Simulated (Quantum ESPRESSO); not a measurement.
# CdSe (Cadmoselite): functionals and potentials for phonons, part 2 of 5

Wanted: the same phonon run on CdSe (Cadmoselite) at several levels.

Quantum ESPRESSO 7.5; DFT LDA, scalar-relativistic, plane waves, GBRV ultrasoft pseudopotentials.

So far. Step 2 (A first look): A gap of 0.40 eV opens on this mesh, so the crystal is taken as an insulator; the start stands at -1.8 GPa. Step 4 (Self-consistent run for the response): The cell stands at 0.065 GPa, close enough for phonons.

The database entry behind the starting cell differs from later determinations by our own check (inner coordinate of an old entry), so it need not match the best structure at ambient conditions.

## 5. Zone-centre response

At q = 0 one unit cell holds all displacements; symmetry groups them into irreducible representations that are solved one by one. The response to a field gives ε∞ and the Born charges, which polar modes need.

Input file ph.in:

```
phonons
&inputph
   prefix = 'x'
   outdir = './tmp'
   fildyn = 'g.dyn'
   tr2_ph = 1.0d-18
   epsil = .true.
/
0.000000000000 0.000000000000 0.000000000000
```

On the command line:

```
$ OMP_NUM_THREADS=1 mpirun -n 8 ph.x -nk 8 -in ph.in > ph.out
```

Output:

```text
[banners, grids, parts of the stress and lines that vanish by symmetry left out]
[banner, memory and clock lines left out]
Program PHONON v.7.5

     ./tmp/x.save/

     IMPORTANT: XC functional enforced from input :
     Exchange-correlation= PZ
                           (   1   1   0   0   0   0   0)
     Any further DFT definition will be discarded
     Please, verify this is what you really want

     G-vector sticks info

     Check: negative core charge=   -0.000001

     negative rho (up, down):  3.980E-02 0.000E+00
     Reading collected, re-writing distributed wavefunctions in ./tmp/

     Number and degeneracy of irreps per q-point
       N         xq(1)         xq(2)         xq(3)   N irreps
       1   0.000000000   0.000000000   0.000000000       8
        1   1   1   1   2   2   2   2

     Calculation of q =    0.0000000   0.0000000   0.0000000

     phonons

     bravais-lattice index     =            4
     lattice parameter (alat)  =       8.0283  a.u.
     unit-cell volume          =     732.1075 (a.u.)^3
     number of atoms/cell      =            4
     number of atomic types    =            2
     kinetic-energy cut-off    =      40.0000  Ry
     charge density cut-off    =     240.0000  Ry
     convergence threshold     =      1.0E-18
     beta                      =       0.7000
     number of iterations used =            4
     Exchange-correlation= PZ
                           (   1   1   0   0   0   0   0)

     celldm(1)=    8.02826  celldm(2)=    0.00000  celldm(3)=    1.63373
     celldm(4)=    0.00000  celldm(5)=    0.00000  celldm(6)=    0.00000

     crystal axes: (cart. coord. in units of alat)
               a(1) = (  1.0000  0.0000  0.0000 )
               a(2) = ( -0.5000  0.8660  0.0000 )
               a(3) = (  0.0000  0.0000  1.6337 )

     reciprocal axes: (cart. coord. in units 2 pi/alat)
               b(1) = (  1.0000  0.5774 -0.0000 )
               b(2) = (  0.0000  1.1547  0.0000 )
               b(3) = (  0.0000 -0.0000  0.6121 )

     Atoms inside the unit cell:

     Cartesian axes

     site n.  atom      mass           positions (alat units)
        1  Cd    112.4140   tau(    1) = (   -0.00000    0.57735    0.00790  )
        2  Cd    112.4140   tau(    2) = (    0.50000    0.28868    0.82476  )
        3  Se     78.9710   tau(    3) = (   -0.00000    0.57735    0.62109  )
        4  Se     78.9710   tau(    4) = (    0.50000    0.28868    1.43796  )

     Computing dynamical matrix for
                    q = (   0.0000000   0.0000000   0.0000000 )

     13 Sym.Ops. (with q -> -q+G )

     G cutoff =  391.8266  (  46013 G-vectors)     FFT grid: ( 40, 40, 72)
     G cutoff =  261.2177  (  24875 G-vectors)  smooth grid: ( 36, 36, 54)
     number of k points=    21
                       cart. coord. in units 2pi/alat
        k(    1) = (   0.0000000   0.0000000   0.0000000), wk =   0.0138889
        k(    2) = (   0.0000000   0.0000000   0.1530239), wk =   0.0277778
        k(    3) = (   0.0000000   0.0000000  -0.3060479), wk =   0.0138889
        [... further k-points left out ...]

     PseudoPot. # 1 for Cd read from file:
     ./pseudo/Cd.upf
     Pseudo is Ultrasoft + core correction, Zval = 12.0

     PseudoPot. # 2 for Se read from file:
     ./pseudo/Se.upf
     Pseudo is Ultrasoft + core correction, Zval =  6.0

     Mode symmetry, C_6v (6mm)  point group:

     Electric field:
     Dielectric constant
     Born effective charges as d Force / d E

     Atomic displacements:
     There are    8 irreducible representations

     Representation     1      1 modes -  To be done

     Representation     2      1 modes -  To be done

     Representation     3      1 modes -  To be done

     Representation     4      1 modes -  To be done

     Representation     5      2 modes -  To be done

     Representation     6      2 modes -  To be done

     Representation     7      2 modes -  To be done

     Representation     8      2 modes -  To be done

     Alpha used in Ewald sum =   2.2000

     negative rho (up, down):  3.980E-02 0.000E+00

     Electric Fields Calculation

      iter #   1   av.it.:   7.3
      thresh= 1.000E-02 alpha_mix =  0.700 |ddv_scf|^2 =  1.124E-07

      [... iterations left out ...]
      iter #  10   av.it.:  16.8
      thresh= 1.570E-10 alpha_mix =  0.700 |ddv_scf|^2 =  3.132E-19

     End of electric fields calculation

          Dielectric constant in cartesian axis

          (      32.325884766      -0.000000000       0.000000000 )
          (      -0.000000000      32.325884766       0.000000000 )
          (       0.000000000       0.000000000      25.044511055 )

          Effective charges (d Force / dE) in cartesian axis without acoustic sum rule applied (asr)

           atom    1  Cd    Mean Z*:        2.43459
      Ex  (        2.40000        0.00000        0.00000 )
      Ey  (        0.00000        2.40000       -0.00000 )
      Ez  (        0.00000       -0.00000        2.50377 )
           atom    2  Cd    Mean Z*:        2.43459
      Ex  (        2.40000        0.00000       -0.00000 )
      Ey  (        0.00000        2.40000       -0.00000 )
      Ez  (        0.00000       -0.00000        2.50377 )
           atom    3  Se    Mean Z*:       -2.59791
      Ex  (       -2.59271       -0.00000        0.00000 )
      Ey  (       -0.00000       -2.59271        0.00000 )
      Ez  (        0.00000        0.00000       -2.60831 )
           atom    4  Se    Mean Z*:       -2.59791
      Ex  (       -2.59271       -0.00000        0.00000 )
      Ey  (        0.00000       -2.59271        0.00000 )
      Ez  (        0.00000        0.00000       -2.60831 )

          Effective charges Sum: Mean:       -0.32665
             -0.38543        0.00000        0.00000
             -0.00000       -0.38543       -0.00000
             -0.00000       -0.00000       -0.20909

          Effective charges (d Force / dE) in cartesian axis with asr applied:
           atom    1  Cd    Mean Z*:        2.51625
      E*x (        2.49636        0.00000        0.00000 )
      E*y (        0.00000        2.49636       -0.00000 )
      E*z (        0.00000       -0.00000        2.55604 )
           atom    2  Cd    Mean Z*:        2.51625
      E*x (        2.49636        0.00000       -0.00000 )
      E*y (       -0.00000        2.49636        0.00000 )
      E*z (        0.00000       -0.00000        2.55604 )
           atom    3  Se    Mean Z*:       -2.51625
      E*x (       -2.49636       -0.00000        0.00000 )
      E*y (       -0.00000       -2.49636        0.00000 )
      E*z (        0.00000        0.00000       -2.55604 )
           atom    4  Se    Mean Z*:       -2.51625
      E*x (       -2.49636       -0.00000        0.00000 )
      E*y (        0.00000       -2.49636        0.00000 )
      E*z (        0.00000        0.00000       -2.55604 )

     Representation #   1 mode #   1

     Self-consistent Calculation

      iter #   1   av.it.:   5.0
      thresh= 1.000E-02 alpha_mix =  0.700 |ddv_scf|^2 =  2.233E-07

      [... iterations left out ...]
      iter #  10   av.it.:  15.1
      thresh= 2.188E-10 alpha_mix =  0.700 |ddv_scf|^2 =  3.851E-19

     End of self-consistent calculation

     Convergence has been achieved

     Representation #   2 mode #   2

     Self-consistent Calculation

      iter #   1   av.it.:   6.0
      thresh= 1.000E-02 alpha_mix =  0.700 |ddv_scf|^2 =  4.354E-06

      [... iterations left out ...]
      iter #  10   av.it.:  13.9
      thresh= 3.020E-10 alpha_mix =  0.700 |ddv_scf|^2 =  4.385E-19

     End of self-consistent calculation

     Convergence has been achieved

     Representation #   3 mode #   3

     Self-consistent Calculation

      iter #   1   av.it.:   6.9
      thresh= 1.000E-02 alpha_mix =  0.700 |ddv_scf|^2 =  5.885E-05

      [... iterations left out ...]
      iter #  12   av.it.:  12.9
      thresh= 2.611E-10 alpha_mix =  0.700 |ddv_scf|^2 =  5.369E-20

     End of self-consistent calculation

     Convergence has been achieved

     Representation #   4 mode #   4

     Self-consistent Calculation

[...]
[... iterations left out ...]
[...]
End of self-consistent calculation

     Convergence has been achieved

     Representation #   5 modes #   5   6

     Self-consistent Calculation

[...]
[... iterations left out ...]
[...]
End of self-consistent calculation

     Convergence has been achieved

     Representation #   6 modes #   7   8

     Self-consistent Calculation

[...]
[... iterations left out ...]
[...]
End of self-consistent calculation

     Convergence has been achieved

     Representation #   7 modes #   9  10

     Self-consistent Calculation

      iter #   1   av.it.:   6.0
      thresh= 1.000E-02 alpha_mix =  0.700 |ddv_scf|^2 =  1.320E-06

      [... iterations left out ...]
      iter #   8   av.it.:  15.8
      thresh= 3.890E-10 alpha_mix =  0.700 |ddv_scf|^2 =  8.745E-20

     End of self-consistent calculation

     Convergence has been achieved

     Representation #   8 modes #  11  12

     Self-consistent Calculation

      iter #   1   av.it.:   5.1
      thresh= 1.000E-02 alpha_mix =  0.700 |ddv_scf|^2 =  8.111E-08

      [... iterations left out ...]
      iter #   8   av.it.:  16.7
      thresh= 5.139E-10 alpha_mix =  0.700 |ddv_scf|^2 =  2.775E-19

     End of self-consistent calculation

     Convergence has been achieved

     Number of q in the star =    1
     List of q in the star:
          1   0.000000000   0.000000000   0.000000000

          Dielectric constant in cartesian axis

          (      32.325884766      -0.000000000       0.000000000 )
          (      -0.000000000      32.325884766       0.000000000 )
          (       0.000000000       0.000000000      25.044511055 )

          Effective charges (d Force / dE) in cartesian axis without acoustic sum rule applied (asr)

           atom    1  Cd    Mean Z*:        2.43459
      Ex  (        2.40000        0.00000        0.00000 )
      Ey  (        0.00000        2.40000       -0.00000 )
      Ez  (        0.00000       -0.00000        2.50377 )
           atom    2  Cd    Mean Z*:        2.43459
      Ex  (        2.40000        0.00000       -0.00000 )
      Ey  (        0.00000        2.40000       -0.00000 )
      Ez  (        0.00000       -0.00000        2.50377 )
           atom    3  Se    Mean Z*:       -2.59791
      Ex  (       -2.59271       -0.00000        0.00000 )
      Ey  (       -0.00000       -2.59271        0.00000 )
      Ez  (        0.00000        0.00000       -2.60831 )
           atom    4  Se    Mean Z*:       -2.59791
      Ex  (       -2.59271       -0.00000        0.00000 )
      Ey  (        0.00000       -2.59271        0.00000 )
      Ez  (        0.00000        0.00000       -2.60831 )

          Effective charges Sum: Mean:       -0.32665
             -0.38543        0.00000        0.00000
             -0.00000       -0.38543       -0.00000
             -0.00000       -0.00000       -0.20909

          Effective charges (d Force / dE) in cartesian axis with asr applied:
           atom    1  Cd    Mean Z*:        2.51625
      E*x (        2.49636        0.00000        0.00000 )
      E*y (        0.00000        2.49636       -0.00000 )
      E*z (        0.00000       -0.00000        2.55604 )
           atom    2  Cd    Mean Z*:        2.51625
      E*x (        2.49636        0.00000       -0.00000 )
      E*y (       -0.00000        2.49636        0.00000 )
      E*z (        0.00000       -0.00000        2.55604 )
           atom    3  Se    Mean Z*:       -2.51625
      E*x (       -2.49636       -0.00000        0.00000 )
      E*y (       -0.00000       -2.49636        0.00000 )
      E*z (        0.00000        0.00000       -2.55604 )
           atom    4  Se    Mean Z*:       -2.51625
      E*x (       -2.49636       -0.00000        0.00000 )
      E*y (        0.00000       -2.49636        0.00000 )
      E*z (        0.00000        0.00000       -2.55604 )

     Diagonalizing the dynamical matrix

     q = (    0.000000000   0.000000000   0.000000000 )

 **************************************************************************
     freq (    1) =      -0.176696 [THz] =      -5.893941 [cm-1]
     freq (    2) =      -0.176696 [THz] =      -5.893941 [cm-1]
     freq (    3) =      -0.175254 [THz] =      -5.845843 [cm-1]
     freq (    4) =       0.948206 [THz] =      31.628760 [cm-1]
     freq (    5) =       0.948206 [THz] =      31.628760 [cm-1]
     freq (    6) =       3.747875 [THz] =     125.015642 [cm-1]
     freq (    7) =       5.239235 [THz] =     174.762073 [cm-1]
     freq (    8) =       5.355608 [THz] =     178.643860 [cm-1]
     freq (    9) =       5.355608 [THz] =     178.643860 [cm-1]
     freq (   10) =       5.455745 [THz] =     181.984063 [cm-1]
     freq (   11) =       5.455745 [THz] =     181.984063 [cm-1]
     freq (   12) =       5.805046 [THz] =     193.635485 [cm-1]
 **************************************************************************

     Mode symmetry, C_6v (6mm)  point group:

     freq (   1-   1) =         -5.9  [cm-1]   --> A_1             I+R
     freq (   2-   3) =         -5.9  [cm-1]   --> E_1             I+R
     freq (   4-   5) =         31.6  [cm-1]   --> E_2             R
     freq (   6-   6) =        125.0  [cm-1]   --> B_1
     freq (   7-   7) =        174.8  [cm-1]   --> A_1             I+R
     freq (   8-   9) =        178.6  [cm-1]   --> E_1             I+R
     freq (  10-  11) =        182.0  [cm-1]   --> E_2             R
     freq (  12-  12) =        193.6  [cm-1]   --> B_1
```

Elapsed: 5.6 min, on 8 MPI ranks of Arm Neoverse V1, shared host; 45 min of CPU time.

Numbers from this step:

```yaml
miss_of_the_charge_sum_rule: 0.3854 e
largest_acoustic_frequency_at_the_zone_centre_before_the_sum_rule: -5.89 cm⁻¹
highest_optical_zone_centre_mode_no_lo_to_term: 193.6 cm⁻¹
lowest_optical_zone_centre_mode: 31.63 cm⁻¹
mean_high_frequency_dielectric_constant: 29.90
largest_born_charge_in_size_third_of_the_trace: 2.598 e
```

Born charge (rows field, columns displacement), before the sum rule (e), principal values of the symmetric part by kind of site:

| atom | atoms with these values | low | middle | high | mean |
| --- | --- | --- | --- | --- | --- |
| Cd1 | 2 | 2.40 | 2.40 | 2.50 | 2.43 |
| Se3 | 2 | -2.61 | -2.59 | -2.59 | -2.60 |

In full for Se3:

```
-2.59  0.00  0.00
 0.00 -2.59  0.00
 0.00  0.00 -2.61
```

High-frequency dielectric tensor:

```
32.33  0.00  0.00
 0.00 32.33  0.00
 0.00  0.00 25.04
```

The acoustic modes at Γ come out as far as 5.9 cm⁻¹ from zero, where they should vanish, a small numerical error; the Born charges miss their sum rule by 0.39 e, too much: mesh or cutoff is short for the field response.

## 6. Modes with the sum rule

A rigid shift of the crystal must cost nothing, but grids and finite bases break this; the acoustic sum rule is imposed before the matrix is diagonalised again. With Born charges the intensities follow, and the static dielectric tensor.

Input file dynmat.in:

```
&input
   fildyn = 'g.dyn'
   asr = 'crystal'
   fileig = 'dynmat.eig'
   lperm = .true.
/
```

On the command line:

```
$ dynmat.x -in dynmat.in > dynmat.out
```

Output:

```text
[banner, memory and clock lines left out]
Program DYNMAT v.7.5

     Reading Dynamical Matrix from file g.dyn
     ...Force constants read
     ...epsilon and Z* read
     Acoustic Sum Rule: || Z*(ASR) - Z*(orig)|| =    2.919029E-01
     Acoustic Sum Rule: ||dyn(ASR) - dyn(orig)||=    4.415429E-04
     A direction for q was not specified:TO-LO splitting will be absent

     Polarizability (A^3 units)
     multiply by 0.094048 for Clausius-Mossotti correction
       270.440501   -0.000000    0.000000
        -0.000000  270.440501    0.000000
         0.000000    0.000000  207.579440

     IR activities are in (D/A)^2/amu units

# mode   [cm-1]    [THz]      IR
    1     -0.00   -0.0000    0.0000
    2     -0.00   -0.0000    0.0000
    3      0.00    0.0000    0.0000
    4     31.63    0.9482    0.0000
    5     31.63    0.9482    0.0000
    6    125.02    3.7479    0.0000
    7    174.76    5.2392    6.4991
    8    178.64    5.3555    6.1991
    9    178.64    5.3555    6.1991
   10    181.98    5.4557    0.0000
   11    181.98    5.4557    0.0000
   12    193.64    5.8050    0.0000

Electronic dielectric permittivity tensor (relative, adimensional)
        32.325885   -0.000000    0.000000
        -0.000000   32.325885    0.000000
         0.000000    0.000000   25.044511

 ... with zone-center polar mode contributions
        36.144816   -0.000000    0.000000
        -0.000000   36.144816   -0.000000
         0.000000   -0.000000   29.227975

[end of the log left out, with the tail of the file of modes that dynmat.x writes under the same name]
```

Run time: 0.45 s. Hardware: 1 thread.

Read from the output:

```yaml
mean_static_dielectric_constant: 33.84
```

Unit eigenvectors of the mass-weighted matrix after the sum rule; no LO-TO term. The modes at Γ (shares of kinetic energy by element, %):

| mode | frequency (cm⁻¹) | symmetry | Cd % | Se % |
| --- | --- | --- | --- | --- |
| 1 | 0.0 | acoustic | 59 | 41 |
| 2 | 0.0 | acoustic | 59 | 41 |
| 3 | 0.0 | acoustic | 59 | 41 |
| 4 | 31.6 | E2 | 64 | 36 |
| 5 | 31.6 | E2 | 64 | 36 |
| 6 | 125.0 | B1 | 85 | 15 |
| 7 | 174.8 | A1 | 41 | 59 |
| 8 | 178.6 | E1 | 41 | 59 |
| 9 | 178.6 | E1 | 41 | 59 |
| 10 | 182.0 | E2 | 36 | 64 |
| 11 | 182.0 | E2 | 36 | 64 |
| 12 | 193.6 | B1 | 15 | 85 |

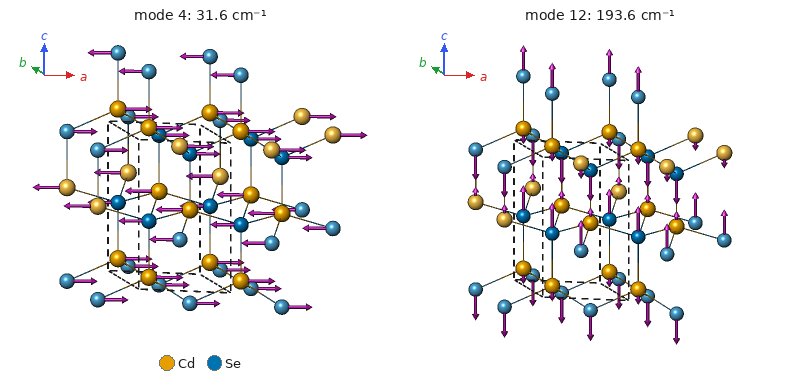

Displacement patterns of modes 4 and 12 at Γ; arrows are exaggerated. 2×2×1 cells are drawn. Some periodic images of atoms are drawn too.

Degenerate modes summed, no LO-TO term. Lines of the infrared spectrum (strongest = 100):

| position (cm⁻¹) | lines merged | label | IR intensity, relative |
| --- | --- | --- | --- |
| 32 | 2 | E2 | 0.0 |
| 125 | 1 | B1 | 0.0 |
| 175 | 1 | A1 | 52 |
| 179 | 2 | E1 | 100 |
| 182 | 2 | E2 | 0.0 |
| 194 | 1 | B1 | 0.0 |

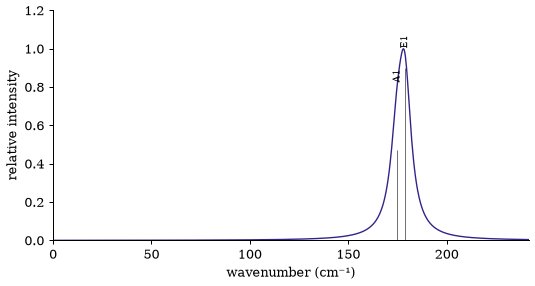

The infrared spectrum, broadened with Lorentzians of width 8 cm⁻¹; bars mark the lines.

Static dielectric tensor (ions relaxed, fixed cell):

```
36.14  0.00  0.00
 0.00 36.14  0.00
 0.00  0.00 29.23
```

The rule moves no optical mode by more than 0.1 cm⁻¹.

## 7. Modes along a direction of q (1 0 0)

A longitudinal polar mode sets up a macroscopic field that stiffens it; the term hangs on the direction from which q goes to zero.

Input file dynmat.in:

```
&input
   fildyn = 'g.dyn'
   asr = 'crystal'
   fileig = 'dynmat.eig'
   q(1) = 1.0
   q(2) = 0.0
   q(3) = 0.0
/
```

On the command line:

```
$ dynmat.x -in dynmat.in > dynmat.out
```

Output:

```text
[banner, memory and clock lines left out]
Program DYNMAT v.7.5

     Reading Dynamical Matrix from file g.dyn
     ...Force constants read
     ...epsilon and Z* read
     Acoustic Sum Rule: || Z*(ASR) - Z*(orig)|| =    2.919029E-01
     Acoustic Sum Rule: ||dyn(ASR) - dyn(orig)||=    4.415429E-04

     Polarizability (A^3 units)
     multiply by 0.094048 for Clausius-Mossotti correction
       270.440501   -0.000000    0.000000
        -0.000000  270.440501    0.000000
         0.000000    0.000000  207.579440

     IR activities are in (D/A)^2/amu units

# mode   [cm-1]    [THz]      IR
    1     -0.00   -0.0000    0.0000
    2     -0.00   -0.0000    0.0000
    3      0.00    0.0000    0.0000
    4     31.63    0.9482    0.0000
    5     31.63    0.9482    0.0000
    6    125.02    3.7479    0.0000
    7    174.76    5.2392    6.4991
    8    178.64    5.3555    6.1991
    9    181.98    5.4557    0.0000
   10    181.98    5.4557    0.0000
   11    188.90    5.6631    6.1991
   12    193.64    5.8050    0.0000

[end of the log left out, with the tail of the file of modes that dynmat.x writes under the same name]
```

It took 0.45 s on 1 thread.

Read from the output:

* highest mode moved by the LO-TO term: 188.9 cm⁻¹

Zone-centre frequencies as printed; negative means imaginary. Modes:

| mode | frequency (cm⁻¹) |
| --- | --- |
| 1 | 0 |
| 2 | 0 |
| 3 | 0 |
| 4 | 31.63 |
| 5 | 31.63 |
| 6 | 125 |
| 7 | 174.8 |
| 8 | 178.6 |
| 9 | 182 |
| 10 | 182 |
| 11 | 188.9 |
| 12 | 193.6 |

The field moves one mode, from 179 to 189 cm⁻¹; the others stay.

[end of part 2 of 5]

[Host names and launcher messages were left out of these logs when they were recorded.]

[Logs are printed without paths, hosts, clocks, repeated set-up lines and the standing remarks that a program may print on its own settings, such as how far it seeks lower states.]

[Hosts, paths, dates, database ids (printed as entryN), source tags and the programs' standing remarks are cut or masked in the printed files.]
